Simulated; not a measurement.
# Ru_Al (0) in a 64-atom cell of AlH3 (R-3c), part 2 of 2

Aim: the structure, spin and electronic states of Ru_Al in AlH3 (R-3c) with charge 0. The model is a cell of 64 host atoms with 1 Al taken out and 1 Ru put in.

Plane-wave PAW DFT, PBEsol and r2SCAN; relaxation and single points of a defect supercell.

So far: The structure; Relaxing the atoms, PBEsol.

## Step 2: Relaxing the atoms, PBEsol (continued)

Level of this step: plane-wave PAW DFT, PBEsol; relaxation of all atoms of a defect supercell.

Relaxation path:

```csv
step,energy less that of the first step (eV),largest force component (eV/Å)
1,0.0000,1.8432
2,-1.4891,0.5929
3,-1.6726,0.2338
4,-1.7414,0.0698
5,-1.7482,0.0350
6,-1.7497,0.0154
7,-1.7500,0.0175
8,-1.7504,0.0387
9,-1.7519,0.0828
10,-1.7543,0.0799
11,-1.6618,1.2339
12,-1.7646,0.2083
13,-1.7717,0.3626
14,-1.7864,0.3055
15,-1.8052,0.3005
16,-1.8152,0.0741
17,-1.7560,0.7466
18,-1.8186,0.0312
19,-1.8190,0.0273
20,-1.8192,0.0056
21,-1.8192,0.0056
```

Relaxation steps 11, 17 were tried and not accepted.

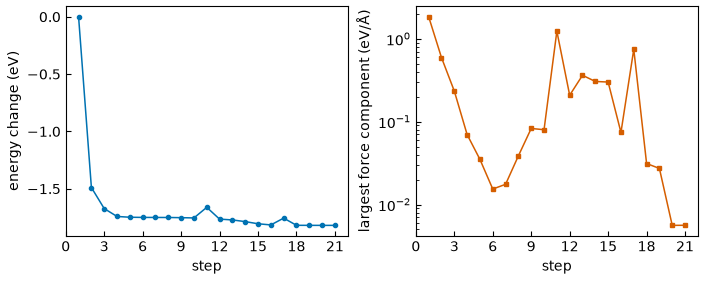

Energy and largest force along the relaxation.

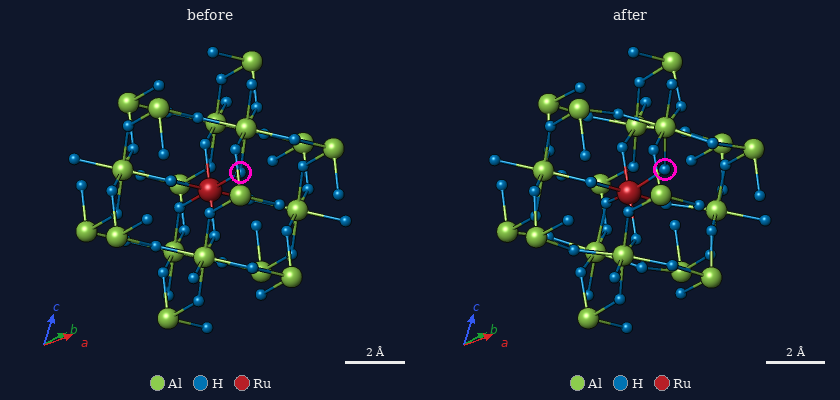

Before and after: the atoms that start within 5 Å of the centre. H43, which moves most, is ringed if it is among them.

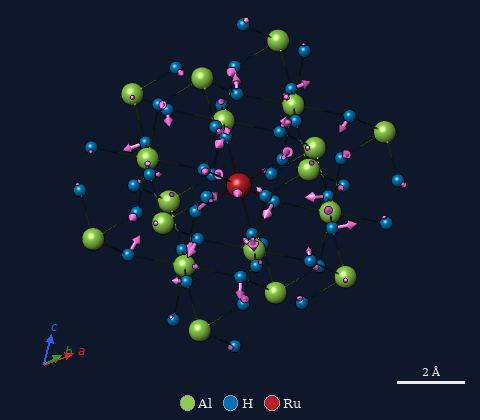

Displacements in the relaxation from the typed sites near the centre, exaggerated, the mean shift taken out; the longest in the cell stands for 0.39 Å.

The atoms that moved most (Å, from the sites as typed, ahead of the random displacement, the mean shift of all atoms taken out):

```csv
atom,dx,dy,dz,length
H43,-0.296,0.056,0.246,0.388
H23,-0.069,0.023,0.302,0.310
H56,0.074,0.033,-0.194,0.211
H52,0.139,0.068,0.122,0.197
H54,-0.009,-0.112,-0.159,0.195
H14,-0.106,-0.046,-0.139,0.181
H28,0.075,-0.006,-0.161,0.178
H21,0.006,0.126,-0.122,0.175
```

The largest force component ends at 0.0056 eV/Å, within the tolerance of 0.01 eV/Å. The energy fell by 1.82 eV, counted from the randomly displaced start.

Neighbours of Ru58 at the end:

```csv
atom,distance (Å)
H43,1.678
H23,1.680
H56,1.686
H38,1.692
H13,1.702
H28,1.711
H39,2.977
Al33,3.004
```

## Step 3: Levels and charges at this geometry

The relaxed structure is kept and the sampling changed to a 2×2×2 shifted mesh. This run also reports how far each state near the gap is spread, and the spin density at the nuclei.

The sampling is now a 2×2×2 shifted mesh.

Contents of q0_M1.point/input.yaml:

```yaml
crystal:
  checkpoint: "../q0_M1.relax.run"
  host: checkpoint
basis:
  ecutwfc: 420
  xc_grid: 2
hamiltonian:
  xc: pbesol
kpoints:
  mp_grid: { grid: [2, 2, 2], shift: [0.5, 0.5, 0.5] }
magnetization:
  spin_polarized: true
  initial_magnetization: 1
  spin_locking: { lock_magnetization: hard }
scf:
  occupations: { method: fermi_dirac, width: 0.01 }
  max_iter: 100
output:
  forces: true
  eigenvalues: true
  charged_corrections:
    epsilon: [4.97, 4.97, 5.17]
    static_epsilon: [11.61, 11.61, 14.44]
    defect_position: [0.5, 0.5, 0.5]
  eigenstates: { localisation: true }
  populations: true
  efg: {}
  band_densities: [{ bands: [v1, v1] }, { bands: [c1, c1] }]
  write_density: true
  write_potential: true
  volumetric_format: npy
checkpoint:
  read: "../q0_M1.relax.run"
  write: "../q0_M1.point.run"
  compress: false
  write_wavefunctions: false
  write_every: 100000
```

On the command line:

```bash
$ dft run input.yaml --threads 2 --pin off --max-ram 3768MiB --backend cpu --events-out ev --progress --plain --runs-dir out
```

Numbers of over 12 decimals in the logs are rounded to 6 here.

Log:

```text
[...]
crystal.checkpoint: the structure is that of <dir>, a `relax` run, at its step 21: its result, under pbesol at a charge of 0 e; 64 atoms read, 1 with a starting moment; crystal.structure_sha256 for this input is
Ru: output.efg is read without spin–orbit coupling, which moves field gradients at and beside such atoms by some per cent and up to a factor of two; PAW files take it under magnetization.noncollinear and magnetization.spin_orbit
[...]
Crystal: 64 atoms, lattice volume = 513.518 Å³
Basis set: ecut = 420 eV, 10017 PW (Γ), exchange–correlation on 128×128×128 points (8 copies of the dense FFT grid, shifted against one another)
Bands: 119, of which v1, the nominal top of the filled ones, is band 55 counted from 1 (54 counted from 0)
Symmetry: 1 space group operations
[...]
k-points: 4 of 8 (time reversal used)
[...]
Starting moments: Σ|m| = 1 μB on 1 of 64 sites; this step starts from the density that it was given
[...]
SCF iter   8: F=-14434.177234 eV  HF=-14434.177234 eV  |F-HF|=1.02e-9  |Δ(HF+E_count)|=   1.09e-8  Δρ=4.70e-7 (↑2.81e-7 ↓4.70e-7)  dr2=1.93e-9  dr2_m=3.15e-10  M=1.000 μB ∫|m|=1.101 μB  ethr=2.95e-11  ⟨swp⟩=7.8  Hψ=3288  notcnv=0
SCF 1 converged in 8 iterations: F = -14434.177234 eV  dr2 = 1.93e-9
[...]
SCF converged after 8 iterations
Stability checked in part: among states of this total moment the steps that led to this state did not find it unstable. No probe was made; neither looks for a lower state of another moment (fixed_total_moment; see scf.lower_state_search)
Magnetization: 1.0000 μB (55.0000 up, 54.0000 down)
Absolute magnetization: 1.0963 μB (∫|ρ↑−ρ↓|, with the PAW one-centre terms)
[...]
Per-site moments (μB) at R_I (Å): [(0.000480394, 0.715737), (0.000448859, 0.708853), (0.000889355, 0.720430), [... 61 left out ...]
Free energy (F): -14434.177234 eV
[...]
Internal energy: -14434.177234 eV  (E = F + TS)
E sigma→0 (E₀):  -14434.177234 eV
Fermi energy:    2.787427 (↑ 3.823150, ↓ 2.759816) eV
[...]
--- Forces (eV/Å), atoms counted from 1 ---
  atom   1  Al     0.02340593    -0.00080771    -0.09580270
  atom   2  Al     0.00957308    -0.00988368     0.01322937
  [... 10 atoms left out ...]
  atom  13  H      0.12997462     0.14581543     0.09122551
  [... 9 atoms left out ...]
  atom  23  H      0.09149547    -0.09685690     0.09683943
  [... 1 atom left out ...]
  atom  25  Al     0.03950697     0.03082114    -0.07399172
  [... 2 atoms left out ...]
  atom  28  H      0.12291376    -0.01274105    -0.07132575
  [... 4 atoms left out ...]
  atom  33  Al    -0.05197118    -0.06751385     0.14264303
  [... 4 atoms left out ...]
  atom  38  H     -0.08985664     0.01169798     0.08176848
  atom  39  H      0.02727228     0.08749366     0.00703645
  [... 3 atoms left out ...]
  atom  43  H     -0.16677299     0.13525976    -0.03601788
  [... 12 atoms left out ...]
  atom  56  H     -0.09610984    -0.09360800    -0.05032820
  [... 1 atom left out ...]
  atom  58  Ru    -0.12234592    -0.01591362    -0.08247141
  [... 6 atoms left out ...]
  max |Σ_I F_I| component: 1.03e-5 eV/Å
--- PAW observables at the nuclei: V_zz in 10²¹ V/m², potentials from the cell's mean, atoms counted from 1 ---
  [... 24 lines on atoms farther from the defect left out ...]
  atom  13  H  V_zz =    +1.375808   η = 0.2862   by run symmetry: allowed
            electrostatic potential = -38.818619 V   contact ρ = 2.883373 e/Å³   contact ρ_s (e/Å³): all electrons -0.017236, valence -0.017327
  [... 18 lines on atoms farther from the defect left out ...]
  atom  23  H  V_zz =    +1.154651   η = 0.3198   by run symmetry: allowed
[...]
atom  25  Al V_zz =    +1.092661   η = 0.2542   by run symmetry: allowed
[...]
atom  28  H  V_zz =    +1.245352   η = 0.2096   by run symmetry: allowed
[...]
atom  33  Al V_zz =    +0.374202   η = 0.8847   by run symmetry: allowed
[...]
atom  38  H  V_zz =    +1.165944   η = 0.3613   by run symmetry: allowed
[...]
atom  39  H  V_zz =    +1.137408   η = 0.2259   by run symmetry: allowed
[...]
atom  43  H  V_zz =    +1.281115   η = 0.1873   by run symmetry: allowed
[...]
atom  56  H  V_zz =    +1.398686   η = 0.2444   by run symmetry: allowed
[...]
atom  58  Ru V_zz =   -16.456633   η = 0.4948   by run symmetry: allowed
[...]
--- Band table (eV; the first three rows and the last of 8) ---
[...]
[... further k-points left out ...]
--- Löwdin populations: 64 sites ---
  site symbol       q [e]    m [muB]
     0     Al      2.3583     0.0030
     1     Al      2.3454     0.0040
  [... 10 atoms left out ...]
    12      H      1.1602    -0.0031
  [... 9 atoms left out ...]
    22      H      1.0967     0.0360
  [... 1 atom left out ...]
    24     Al      2.3608    -0.0008
  [... 2 atoms left out ...]
    27      H      1.1459    -0.0040
  [... 4 atoms left out ...]
    32     Al      2.3983    -0.0008
  [... 4 atoms left out ...]
    37      H      1.1324    -0.0056
    38      H      1.1860     0.0183
  [... 3 atoms left out ...]
    42      H      1.1095     0.0510
  [... 12 atoms left out ...]
    55      H      1.1388    -0.0047
  [... 1 atom left out ...]
    57     Ru     15.6807     0.7106
  [... 6 atoms left out ...]
  spilling = 0.007834 (of n_electrons = 109.000000)
--- Band densities, each state counted as filled ---
  window                                       electrons  max residual (eV)  cut levels
  bands: [v1, v1]                    1.000000 + 1.000000             2.0e-4           0
  bands: [c1, c1]                    1.000000 + 1.000000             1.3e-4           0
```

Elapsed: 73 s, on 2 threads of Arm Neoverse V2, shared host; peak memory 1.3 GiB.

Under PBEsol at a 2×2×2 shifted mesh the largest force component on this structure is 0.17 eV/Å, so it isn't at rest in these settings.

From eigenstates.tsv, first k-point; energies on the run's zero. The participation number counts the atoms that a state is spread over, of 64; bands count from 0.

```csv
spin,band,energy (eV),occupation,participation,largest share on,share
down,48,1.478,1.00,31.4,H59,0.08
down,49,1.550,1.00,36.5,H13,0.05
down,50,1.594,1.00,28.9,H53,0.09
down,51,1.606,1.00,36.3,H55,0.06
down,52,2.449,1.00,3.3,Ru58,0.54
down,53,2.491,1.00,3.3,Ru58,0.54
down,54,3.145,0.00,4.3,Ru58,0.46
down,55,5.097,0.00,45.5,Al2,0.06
down,56,5.461,0.00,18.1,Ru58,0.20
down,57,5.526,0.00,23.5,Ru58,0.16
down,58,5.690,0.00,52.2,Al1,0.05
up,49,1.529,1.00,36.6,H63,0.05
up,50,1.567,1.00,34.3,H53,0.08
up,51,1.580,1.00,35.1,H54,0.07
up,52,2.207,1.00,3.7,Ru58,0.51
up,53,2.270,1.00,3.7,Ru58,0.51
up,54,2.435,1.00,6.1,Ru58,0.37
up,55,5.082,0.00,45.6,Al2,0.06
up,56,5.337,0.00,15.3,Ru58,0.22
up,57,5.448,0.00,19.2,Ru58,0.19
up,58,5.675,0.00,52.6,Al1,0.04
up,59,5.851,0.00,46.3,Ru58,0.08
```

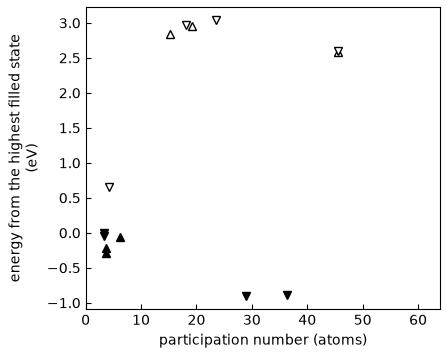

States next to the filling edge at the first k-point: energy against spread. Filled marks are occupied, open marks empty; triangles up and down are the spins.

Under PBEsol at the first k-point of a 2×2×2 shifted mesh, the highest filled state is spin down, spread over 3 of 64 atoms, and the lowest empty one, 0.65 eV above it, is spin down, spread over 4 of 64 atoms.

Löwdin populations of the atoms near the centre, and their excess over far atoms of the same element, which can also hold differences between inequivalent host sites (the log counts sites from 0):

```csv
atom,distance from the centre (Å),electrons,excess
Ru58,0.12,15.681,-
H28,1.62,1.146,-0.053
H56,1.62,1.139,-0.060
H23,1.63,1.097,-0.102
H43,1.67,1.109,-0.090
H13,1.77,1.160,-0.039
H38,1.78,1.132,-0.067
H39,3.09,1.186,-0.013
```

The largest moments in the atoms' spheres: Ru58 0.34, H43 0.03, H23 0.02, H39 0.02, H20 0.01, H45 0.01 μB.

Isotropic hyperfine couplings from the contact spin densities (Fermi contact term with core polarisation, no dipolar part), the largest:

```csv
atom,isotope,distance from the centre (Å),contact spin density (e/Å³),A (MHz)
H43,1H,1.67,0.0657,43.5
H39,1H,3.09,0.0624,41.3
H20,1H,3.34,0.0417,27.6
Ru58,101Ru,0.12,-0.787,26.9
H23,1H,1.63,0.0357,23.6
Al10,27Al,4.33,0.124,21.5
H45,1H,3.97,0.0303,20.1
H48,1H,3.20,0.0241,16.0
Al41,27Al,3.20,0.0916,15.8
Al17,27Al,3.14,0.0911,15.7
```

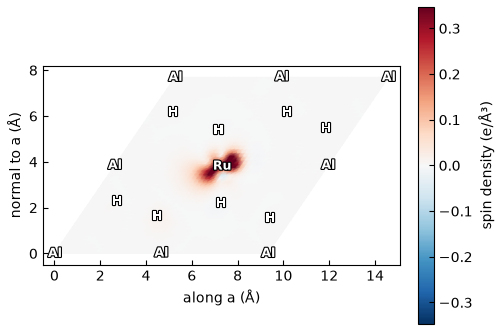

Spin density in the ac plane at fractional y = 0.500, through the centre, with atoms of H and Al and Ru within 0.45 Å of it.

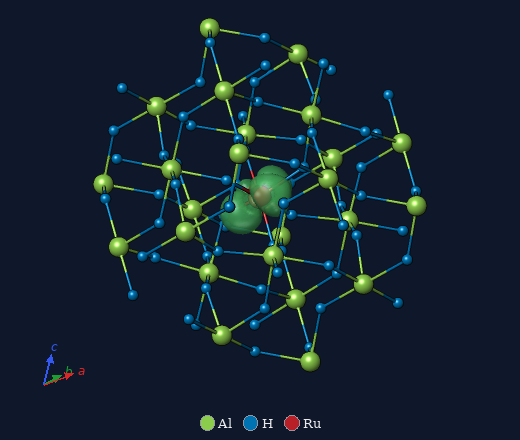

Surfaces of spin density = ±0.054 e/Å³, which hold about 50 % of the integral of its size. The two colours are the two signs. Atoms within 5.5 Å of the centre are drawn.

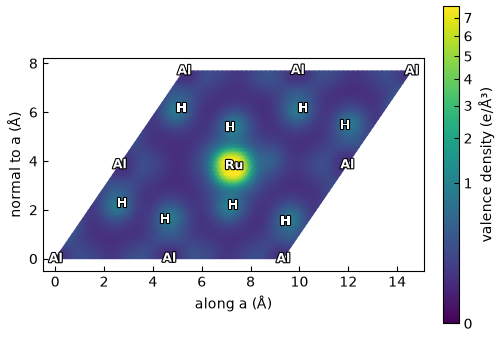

Valence density in the ac plane at fractional y = 0.500, through the centre, with atoms of H and Al and Ru within 0.45 Å of it. It is the smooth field of the valence electrons, not physical close to the nuclei. The colour scale is stretched toward low values.

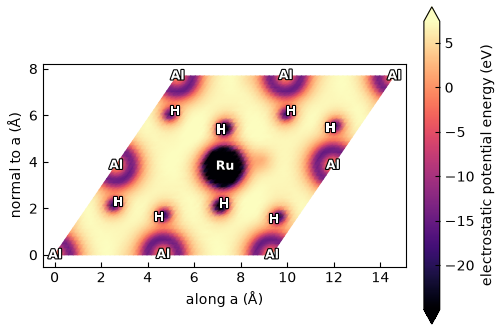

Electrostatic potential energy in the ac plane at fractional y = 0.500, through the centre, with atoms of H and Al and Ru within 0.45 Å of it. With pseudopotentials it is smooth inside the atoms' cores, unlike the true potential.

## Step 4: Single point on the relaxed structure, r2SCAN

r2SCAN on the same structure is run to see how far the result rests on the functional, though not on the errors that semilocal functionals share; the sampling changes too, to the zone centre alone, so differences hold both changes. This run also reports how far each state near the gap is spread, and the spin density at the nuclei.

The sampling is now the zone centre alone.

Contents of q0_M1.r2scan/input.yaml:

```yaml
crystal:
  checkpoint: "../q0_M1.relax.run"
  host: checkpoint
basis:
  ecutwfc: 500
  xc_grid: 2
hamiltonian:
  xc: r2scan
kpoints:
  mp_grid: { grid: [1, 1, 1] }
magnetization:
  spin_polarized: true
  initial_magnetization: 1
  spin_locking: { lock_magnetization: hard }
scf:
  occupations: { method: fermi_dirac, width: 0.01 }
  max_iter: 100
output:
  forces: true
  eigenvalues: true
  charged_corrections:
    epsilon: [4.97, 4.97, 5.17]
    static_epsilon: [11.61, 11.61, 14.44]
    defect_position: [0.5, 0.5, 0.5]
  eigenstates: { localisation: true }
  populations: true
  efg: {}
checkpoint:
  write: "../q0_M1.r2scan.run"
  compress: false
  write_wavefunctions: false
  write_every: 100000
```

Log:

```text
[...]
Warning: This run holds its total moment fixed (magnetization.spin_locking.lock_magnetization: hard) and mixes its density by anderson or broyden (scf.mixing.algorithm, typed or taken by auto). [...]
[...]
Crystal: 64 atoms, lattice volume = 513.518 Å³
Basis set: ecut = 500 eV, 12953 PW (Γ), exchange–correlation on 144×144×144 points (8 copies of the dense FFT grid, shifted against one another)
Bands: 119, of which v1, the nominal top of the filled ones, is band 55 counted from 1 (54 counted from 0)
Symmetry: 1 space group operations
[...]
k-points: 1
[...]
Starting moments: Σ|m| = 1 μB on 1 of 64 sites
[...]
atom  58  Ru V_zz =   -17.397783   η = 0.3936   by run symmetry: allowed
[...]
--- Band table (eV) ---
[...]
--- Löwdin populations: 64 sites ---
  site symbol       q [e]    m [muB]
     0     Al      2.2103    -0.0004
     1     Al      2.1892     0.0033
[...]
12      H      1.1999    -0.0040
[...]
22      H      1.1400     0.0256
  [... 1 atom left out ...]
    24     Al      2.2026    -0.0003
[...]
27      H      1.1896    -0.0053
[...]
32     Al      2.2425    -0.0030
  [... 4 atoms left out ...]
    37      H      1.1673    -0.0076
    38      H      1.2322     0.0185
  [... 3 atoms left out ...]
    42      H      1.1590     0.0405
  [... 12 atoms left out ...]
    55      H      1.1791    -0.0061
  [... 1 atom left out ...]
    57     Ru     15.5680     0.8104
  [... 6 atoms left out ...]
  spilling = 0.008265 (of n_electrons = 109.000000)
[key lines of the parts left out:]
SCF converged after 14 iterations
Magnetization: 1.0000 μB (55.0000 up, 54.0000 down)
Free energy (F): -14763.028052 eV
Fermi energy:    2.822728 (↑ 3.437688, ↓ 2.822728) eV
```

Elapsed: 62 s, on 2 threads; peak memory 1.2 GiB; 2 min of CPU time.

Under r2SCAN at the zone centre alone the largest force component on this structure is 0.27 eV/Å, so it isn't at rest in these settings.

Under r2SCAN at the zone centre alone, the highest filled state is spin down, spread over 3 of 64 atoms, and the lowest empty one, 1.26 eV above it, is spin down, spread over 4 of 64 atoms.

The largest moments in the atoms' spheres: Ru58 0.40, H43 0.02, H39 0.02, H23 0.01, H20 0.01, H11 0.01 μB.

Contact couplings A = (2/3) μ0 ge μB gN μN ρs / (2S h), for each element's most abundant magnetic isotope:

```csv
atom,isotope,distance from the centre (Å),contact spin density (e/Å³),A (MHz)
Ru58,101Ru,0.12,-1.94,66.3
H39,1H,3.09,0.0696,46.1
H43,1H,1.67,0.0440,29.1
Al17,27Al,3.14,0.146,25.3
Al41,27Al,3.20,0.142,24.5
```

## Step 5: Outcome

```
charge                                                                 : 0
total moment                                                           : 1.00 μB, locked in the input
energy gained in the first finished relaxation of this state as set up : 1.82 eV, from the randomly displaced start
largest displacement from the ideal sites (PBEsol)                     : 0.39 Å
neighbours of Ru58 (PBEsol)                                            : H 1.68, H 1.68, H 1.69, H 1.69, H 1.70, H 1.71 Å
move of Ru58 off its site                                              : 0.13 Å
highest filled state at the first k-point (PBEsol, 2×2×2 shifted mesh) : spin down, spread over 3 of 64 atoms
lowest empty state at the first k-point (PBEsol, 2×2×2 shifted mesh)   : 0.65 eV above it, spin down, spread over 4 of 64 atoms
highest filled state at the first k-point (r2SCAN, zone centre alone)  : spin down, spread over 3 of 64 atoms
lowest empty state at the first k-point (r2SCAN, zone centre alone)    : 1.26 eV above it, spin down, spread over 4 of 64 atoms
```

What this shows: At charge 0 the cell relaxes by 1.82 eV from its start (a figure that depends in part on that start) in its first finished relaxation; after the last one (PBEsol) atoms stand up to 0.39 Å from the ideal sites; at the first k-point (PBEsol, 2×2×2 shifted mesh) the highest filled state is spread over 3 of 64 atoms and the lowest empty one lies 0.65 eV above it. The energy fell by 1.819 eV from the randomly displaced start; against the sites as typed, H43 ends farthest off, by 0.39 Å, once the mean shift is taken out. Under PBEsol at a 2×2×2 shifted mesh the largest force component on this structure is 0.17 eV/Å, so it isn't at rest in these settings. Limits (PBEsol results): the images are only 8.7 Å apart; PBEsol makes the gap too small and tends to spread out bound carriers; spin–orbit coupling, which can matter with heavy atoms, is left out; force components of up to 0.17 eV/Å remain in a run at the final settings.

[Logs are printed without paths, hosts, clocks, repeated set-up lines and the standing remarks that a program may print on its own settings, such as how far it seeks lower states.]

[Hosts, paths, dates, database ids (printed as entryN), source tags and the programs' standing remarks are cut or masked in the printed files.]

[A defect's name tells the site on which it was built; relaxed atoms can leave that site.]

[For some hosts the program warned that the k-mesh of the response run may be too coarse for force constants and the static dielectric constant; such warnings are not shown here.]
